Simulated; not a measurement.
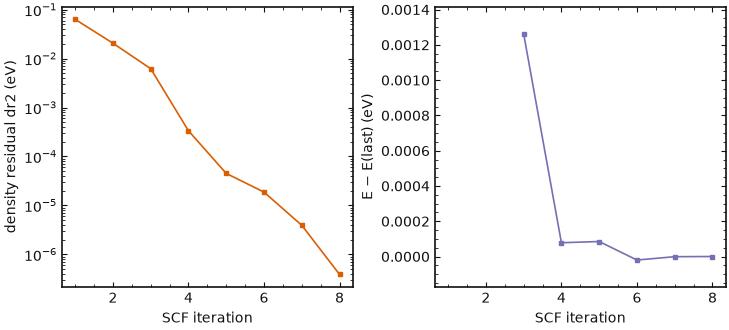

The plot shows the SCF iterations of a calculation: density residual dr2, Harris–Foulkes energy less its last value. The starting density is a sum of atomic densities corrected by a trained network. The first two energies lie far off the scale and aren't drawn.

Program: an electronic-structure code.

```
crystal:
  lattice:
    - [-1.9146676211, 2.7267336506, 4.2197246111]
    - [1.9281700972, -2.7905277865, 4.26880995]
    - [1.984587517, 2.8403071952, -4.2623819563]
  atoms:
    - { symbol: Lu, position: [0.3081909466, 0.8441405229, 0.5505970472] }
    - { symbol: Lu, position: [0.7454028429, 0.1886800305, 0.4891015363] }
    - { symbol: Al, position: [-0.0125214327, 0.0282731711, -0.0034532144] }
    - { symbol: Si, position: [0.7147223244, 0.4559510804, 0.1941054976] }
    - { symbol: Si, position: [0.2442053188, 0.4829551951, 0.7696491333] }
basis:
  ecutwfc: 500
  ecutrho_ratio: 4
kpoints:
  mp_grid: { grid: [10, 10, 10] }
hamiltonian:
  xc: r2scan
scf:
  occupations: { method: gaussian, width: 0.05 }
output:
  forces: true
  stress: true
  eigenvalues: true
```

Command:
```bash
dft run input.yaml --threads 4 --pin off --max-ram 8192MiB --backend cpu --events-out ev --progress --plain --runs-dir out
```

> Did the calculation converge?

It did not finish: the time limit cut it off after 8 iterations. The residual is still falling at the last step (down to 4 × 10⁻⁷).

> What is the residual at the start and at the end?

It starts near 0.06 and ends near 4 × 10⁻⁷ eV.

Run time: the r2SCAN single point behind this (5 atoms in its input) was stopped at its time limit after 3 min of wall time on 4 threads of AMD EPYC 7571, with a peak memory of 1.8 GiB. The host was shared, and the program was a development build.
